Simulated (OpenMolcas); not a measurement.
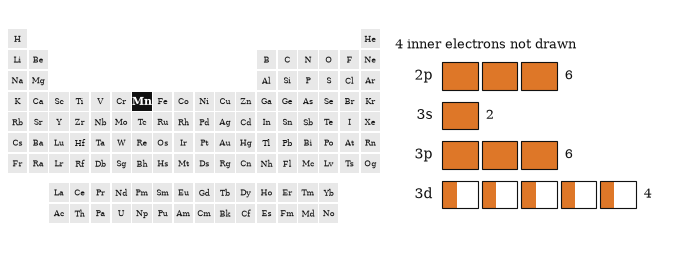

Left, the place of manganese in the periodic table; right, the outer shells of the leading configuration of the lowest level: a box for each of the 2l + 1 orbitals, shaded by the share of the shell that is filled, with the electron count at the right.

## Run report: Mn³⁺, multiconfigurational calculation (part 1 of 2)

System: Mn³⁺, among 5 point charges of −1.5 e at 1.85 Å, square pyramid (C4v), axial distortion 1.17, whose field is part of the energies.
Method: state-averaged CASSCF, active space 4 electrons in the shell 3d, basis ANO-RCC-VDZP, DKH2 scalar Hamiltonian, spin-orbit coupling by RASSI with atomic mean-field integrals (OpenMolcas).

### Input
```
&GATEWAY
Coord
1

Mn 0.0 0.0 0.0
Basis=ANO-RCC-VDZP
Group=NoSym
NoMove
AngMom=0.0 0.0 0.0
AMFI
XField
5 Angstrom 0
1.850000 0.000000 0.000000 -1.500000
0.000000 1.850000 0.000000 -1.500000
-1.850000 0.000000 0.000000 -1.500000
0.000000 -1.850000 0.000000 -1.500000
0.000000 0.000000 2.164500 -1.500000
&SEWARD
&RASSCF
FileOrb=start.orb
Symmetry=1
Spin=5
nActEl=4 0 0
Inactive=9
Ras2=5
CIRoot=5 5 1
SDav=5
CIMx=300
Iter=120 100
PrWF=0.3
OrbListing=Nothing
MaxOrb=0
>>> COPY $Project.JobIph JOB001
&RASSCF
FileOrb=start.orb
Symmetry=1
Spin=3
nActEl=4 0 0
Inactive=9
Ras2=5
CIRoot=45 45 1
SDav=45
CIMx=300
Iter=120 100
PrWF=0.3
OrbListing=Nothing
MaxOrb=0
>>> COPY $Project.JobIph JOB002
&RASSCF
FileOrb=start.orb
Symmetry=1
Spin=1
nActEl=4 0 0
Inactive=9
Ras2=5
CIRoot=50 50 1
SDav=50
CIMx=300
Iter=120 100
PrWF=0.3
OrbListing=Nothing
MaxOrb=0
>>> COPY $Project.JobIph JOB003
&RASSI
NrOfJobIphs=3 5 45 50
1 2 3 4 5
1 2 3 4 5 6 7 8 9 10 11 12 13 14 15 16 17 18 19 20 21 22 23 24 25 26 27
28 29 30 31 32 33 34 35 36 37 38 39 40 41 42 43 44 45
1 2 3 4 5 6 7 8 9 10 11 12 13 14 15 16 17 18 19 20 21 22 23 24 25 26 27
28 29 30 31 32 33 34 35 36 37 38 39 40 41 42 43 44 45 46 47 48 49 50
IphNames
JOB001
JOB002
JOB003
EJob
SpinOrbit
DIPRint=1.0
SOCoupling=1000.0
Subsets=2
Property=9
'ANGMOM' 1 'ANGMOM' 2 'ANGMOM' 3 'MLTPL  1' 1 'MLTPL  1' 2 'MLTPL  1' 3
'AMFI' 1 'AMFI' 2 'AMFI' 3
SOProperty=3
'ANGMOM' 1 'ANGMOM' 2 'ANGMOM' 3
```

The file start.orb holds starting orbitals from an earlier step. A driver script formed the levels outside the program, from RASSI's spin-orbit matrix and the active-space energies, averaged over the components of each term or state.

Command:
```bash
OMP_NUM_THREADS=1 MOLCAS_MEM=1689 MOLCAS_PROJECT=a pymolcas a.inp > a.log  # once for each step of the input, in one work folder
```

### Output (extracts)
```
--- SEWARD ---
Basis set label: MN.ANO-RCC...5S4P2D1F.

      Electronic valence basis set:
      ------------------
      Associated Effective Charge  25.000000 au
      Associated Actual Charge     25.000000 au
      Nuclear Model: Point charge

      Shell  nPrim  nBasis  Cartesian Spherical Contaminant
         s      21       5        X
         p      15       4        X
         d      10       2                 X
         f       6       1                 X
                  Relativistic Douglas-Kroll-Hess integrals:
                    - DKH order of Hamiltonian: 2
                    - DKH order of Properties : 0
                  Atomic mean-field integrals
--- RASSCF ---
Wave function specifications:
      -----------------------------

      Number of closed shell electrons          18
      Number of electrons in active shells       4
      Max number of holes in RAS1 space          0
      Max nr of electrons in RAS3 space          0
      Number of inactive orbitals                9
      Number of active orbitals                  5
      Number of secondary orbitals              20
      Spin quantum number                      2.0
      State symmetry                             1
Orbital specifications:
      -----------------------

      Symmetry species                           1
                                                 a
      Frozen orbitals                            0
      Inactive orbitals                          9
      Active orbitals                            5
      RAS1 orbitals                              0
      RAS2 orbitals                              5
      RAS3 orbitals                              0
      Secondary orbitals                        20
      Deleted orbitals                           0
      Number of basis functions                 34
      Number of CSFs                             5
      Number of root(s) required                 5
      Iter CI   SX   CI       RASSCF       Energy    max ROT     max BLB   max BLB  Level Ln srch  Step   QN
          iter iter root      energy       change     param      element    value   shift minimum  type update
 Nr of preliminary CI iterations:   1
      Total energies have been shifted. Add                -1000.00 au
        1   1    8    0  -161.47639631    0.00E+00  -1.93E-01*   8  21 1 -3.44E-01*  0.00   0.00    SX    NO
        2   1    8    0  -161.63676369   -1.60E-01*  6.45E-02    9  22 1  2.33E-01*  0.28   0.00    SX    NO
        3   1    8    0  -161.65971436   -2.30E-02*  3.05E-02    8  21 1 -7.64E-02*  0.14   0.00    SX    NO
        4   1    8    0  -161.66313676   -3.42E-03* -1.80E-02    9  22 1  4.18E-02*  0.20   0.00    SX    NO
        5   1    7    0  -161.66411150   -9.75E-04* -6.98E-03    8  21 1 -2.04E-02*  0.17   0.67    QN   YES
        6   1    6    0  -161.66444735   -3.36E-04* -6.19E-04    7  20 1 -5.93E-04*  0.18   1.02    QN   YES
        7   1    5    0  -161.66444767   -3.18E-07*  2.13E-04   12  16 1  1.20E-04*  0.18   0.76    QN   YES
        8   1    4    0  -161.66444772   -4.94E-08* -7.31E-06    9  22 1  1.48E-05   0.18   1.01    QN   YES
        9   1    4    0  -161.66444772   -3.39E-10   2.32E-06    9  12 1  5.11E-06   0.18   1.19    QN   YES
      Convergence after  9 iterations
       10   1    4    0  -161.66444772   -1.84E-11   2.32E-06    8  11 1 -4.37E-07   0.18   1.19    QN   YES
      Natural orbitals and occupation numbers for root  1
      sym 1:  -0.000000   1.000000   1.000000   1.000000   1.000000
      Natural orbitals and occupation numbers for root  2
      sym 1:  -0.000000   1.000000   1.000000   1.000000   1.000000
      Natural orbitals and occupation numbers for root  3
      sym 1:   1.000000  -0.000000   1.000000   1.000000   1.000000
::    RASSCF root number  1 Total energy:  -1161.69227771
::    RASSCF root number  2 Total energy:  -1161.67590792
::    RASSCF root number  3 Total energy:  -1161.65223796
::    RASSCF root number  4 Total energy:  -1161.65223796
::    RASSCF root number  5 Total energy:  -1161.64957704
--- RASSCF ---
Wave function specifications:
      -----------------------------

      Number of closed shell electrons          18
      Number of electrons in active shells       4
      Max number of holes in RAS1 space          0
      Max nr of electrons in RAS3 space          0
      Number of inactive orbitals                9
      Number of active orbitals                  5
      Number of secondary orbitals              20
      Spin quantum number                      1.0
      State symmetry                             1
Orbital specifications:
      -----------------------

      Symmetry species                           1
                                                 a
      Frozen orbitals                            0
      Inactive orbitals                          9
      Active orbitals                            5
      RAS1 orbitals                              0
      RAS2 orbitals                              5
      RAS3 orbitals                              0
      Secondary orbitals                        20
      Deleted orbitals                           0
      Number of basis functions                 34
      Number of CSFs                            45
      Number of root(s) required                45
      Iter CI   SX   CI       RASSCF       Energy    max ROT     max BLB   max BLB  Level Ln srch  Step   QN
          iter iter root      energy       change     param      element    value   shift minimum  type update
 Nr of preliminary CI iterations:   1
      Total energies have been shifted. Add                -1000.00 au
        1   1    8    0  -161.50125803    0.00E+00  -1.74E-02   12  25 1 -1.68E-02*  0.15   0.00    SX    NO
        2   1    7    0  -161.50236578   -1.11E-03* -7.30E-03    7  22 1 -2.10E-02*  0.13   0.00    SX    NO
        3   1    7    0  -161.50252545   -1.60E-04* -5.49E-03    7  22 1  8.18E-03*  0.14   0.00    SX    NO
        4   1    7    0  -161.50257218   -4.67E-05* -3.24E-03    7  22 1 -5.17E-03*  0.13   0.00    SX    NO
        5   1    7    0  -161.50258673   -1.46E-05* -1.26E-03    7  22 1  2.82E-03*  0.14   0.64    QN   YES
        6   1    4    0  -161.50259382   -7.08E-06*  2.52E-05   12  25 1 -1.45E-05   0.14   1.01    QN   YES
        7   1    4    0  -161.50259382   -8.27E-10  -8.75E-06    8  21 1 -5.90E-06   0.14   0.85    QN   YES
      Convergence after  7 iterations
        8   1    4    0  -161.50259382   -6.80E-11  -8.75E-06    9  20 1 -9.67E-07   0.14   0.85    QN   YES
      Natural orbitals and occupation numbers for root  1
      sym 1:   1.024218   0.052020   0.975766   0.975766   0.972229
      Natural orbitals and occupation numbers for root  2
      sym 1:   1.234370   0.067627   1.003198   0.934571   0.760234
      Natural orbitals and occupation numbers for root  3
      sym 1:   1.234370   0.067627   0.760234   0.934571   1.003198
::    RASSCF root number  1 Total energy:  -1161.58018134
::    RASSCF root number  2 Total energy:  -1161.57948489
::    RASSCF root number  3 Total energy:  -1161.57948489
::    RASSCF root number  4 Total energy:  -1161.57732813
::    RASSCF root number  5 Total energy:  -1161.56959836
::    RASSCF root number  6 Total energy:  -1161.56589372
::    RASSCF root number  7 Total energy:  -1161.56589372
::    RASSCF root number  8 Total energy:  -1161.56414464
::    RASSCF root number  9 Total energy:  -1161.56232213
::    RASSCF root number 10 Total energy:  -1161.55963079
::    RASSCF root number 11 Total energy:  -1161.55963079
::    RASSCF root number 12 Total energy:  -1161.55670200
::    RASSCF root number 13 Total energy:  -1161.55317019
::    RASSCF root number 14 Total energy:  -1161.55132234
::    RASSCF root number 15 Total energy:  -1161.55132234
::    RASSCF root number 16 Total energy:  -1161.55001475
::    RASSCF root number 17 Total energy:  -1161.54767409
::    RASSCF root number 18 Total energy:  -1161.54767409
::    RASSCF root number 19 Total energy:  -1161.53963435
::    RASSCF root number 20 Total energy:  -1161.53767162
::    RASSCF root number 21 Total energy:  -1161.53682360
::    RASSCF root number 22 Total energy:  -1161.53682360
::    RASSCF root number 23 Total energy:  -1161.53312723
::    RASSCF root number 24 Total energy:  -1161.53057702
::    RASSCF root number 25 Total energy:  -1161.53057702
::    RASSCF root number 26 Total energy:  -1161.52609228
::    RASSCF root number 27 Total energy:  -1161.52399874
::    RASSCF root number 28 Total energy:  -1161.51886100
::    RASSCF root number 29 Total energy:  -1161.51476427
::    RASSCF root number 30 Total energy:  -1161.51476427
--- RASSCF ---
Wave function specifications:
      -----------------------------

      Number of closed shell electrons          18
      Number of electrons in active shells       4
      Max number of holes in RAS1 space          0
      Max nr of electrons in RAS3 space          0
      Number of inactive orbitals                9
      Number of active orbitals                  5
      Number of secondary orbitals              20
      Spin quantum number                      0.0
      State symmetry                             1
Orbital specifications:
      -----------------------

      Symmetry species                           1
                                                 a
      Frozen orbitals                            0
      Inactive orbitals                          9
      Active orbitals                            5
      RAS1 orbitals                              0
      RAS2 orbitals                              5
      RAS3 orbitals                              0
      Secondary orbitals                        20
      Deleted orbitals                           0
      Number of basis functions                 34
      Number of CSFs                            50
      Number of root(s) required                50
      Iter CI   SX   CI       RASSCF       Energy    max ROT     max BLB   max BLB  Level Ln srch  Step   QN
          iter iter root      energy       change     param      element    value   shift minimum  type update
 Nr of preliminary CI iterations:   1
      Total energies have been shifted. Add                -1000.00 au
        1   1    7    0  -161.42233785    0.00E+00  -7.66E-03   13  26 1 -7.90E-03*  0.13   0.00    SX    NO
        2   1    7    0  -161.42261303   -2.75E-04* -2.89E-03    7  22 1 -1.08E-02*  0.12   0.00    SX    NO
        3   1    7    0  -161.42265580   -4.28E-05* -2.09E-03    7  22 1  4.42E-03*  0.13   0.00    SX    NO
        4   1    7    0  -161.42266885   -1.30E-05* -1.21E-03    7  22 1 -2.83E-03*  0.12   0.00    SX    NO
        5   1    7    0  -161.42267310   -4.25E-06* -4.64E-04    7  22 1  1.58E-03*  0.13   0.63    QN   YES
        6   1    4    0  -161.42267525   -2.15E-06*  4.66E-06    3  22 1 -3.77E-06   0.13   1.00    QN   YES
        7   1    4    0  -161.42267525   -9.25E-11  -1.68E-06    9  20 1 -1.73E-06   0.13   0.98    QN   YES
      Convergence after  7 iterations
        8   1    4    0  -161.42267525   -1.14E-12  -1.68E-06    8  21 1 -1.80E-07   0.13   0.98    QN   YES
      Natural orbitals and occupation numbers for root  1
      sym 1:   1.221797   0.128722   0.680813   0.746870   1.221797
      Natural orbitals and occupation numbers for root  2
      sym 1:   1.271696   0.067882   0.675206   0.980371   1.004844
      Natural orbitals and occupation numbers for root  3
      sym 1:   1.271696   0.067882   1.004844   0.675206   0.980371
::    RASSCF root number  1 Total energy:  -1161.53060634
::    RASSCF root number  2 Total energy:  -1161.52991355
::    RASSCF root number  3 Total energy:  -1161.52991355
::    RASSCF root number  4 Total energy:  -1161.52897001
::    RASSCF root number  5 Total energy:  -1161.51421973
::    RASSCF root number  6 Total energy:  -1161.51421973
::    RASSCF root number  7 Total energy:  -1161.51334493
::    RASSCF root number  8 Total energy:  -1161.51322621
::    RASSCF root number  9 Total energy:  -1161.51310778
::    RASSCF root number 10 Total energy:  -1161.51011877
::    RASSCF root number 11 Total energy:  -1161.50863947
::    RASSCF root number 12 Total energy:  -1161.50863947
::    RASSCF root number 13 Total energy:  -1161.50671822
::    RASSCF root number 14 Total energy:  -1161.49603987
::    RASSCF root number 15 Total energy:  -1161.49603987
::    RASSCF root number 16 Total energy:  -1161.49570307
::    RASSCF root number 17 Total energy:  -1161.49539341
::    RASSCF root number 18 Total energy:  -1161.49335235
::    RASSCF root number 19 Total energy:  -1161.49183767
::    RASSCF root number 20 Total energy:  -1161.49168839
::    RASSCF root number 21 Total energy:  -1161.48769332
::    RASSCF root number 22 Total energy:  -1161.48769332
::    RASSCF root number 23 Total energy:  -1161.46773516
::    RASSCF root number 24 Total energy:  -1161.45986801
::    RASSCF root number 25 Total energy:  -1161.45986801
::    RASSCF root number 26 Total energy:  -1161.45857724
::    RASSCF root number 27 Total energy:  -1161.45840583
::    RASSCF root number 28 Total energy:  -1161.45666566
::    RASSCF root number 29 Total energy:  -1161.44318159
::    RASSCF root number 30 Total energy:  -1161.43546011
```

(Continued in part 2.) Outcome of the run: converged.

The OpenMolcas run behind this took 21 s (wall time) on one thread (processor not recorded).
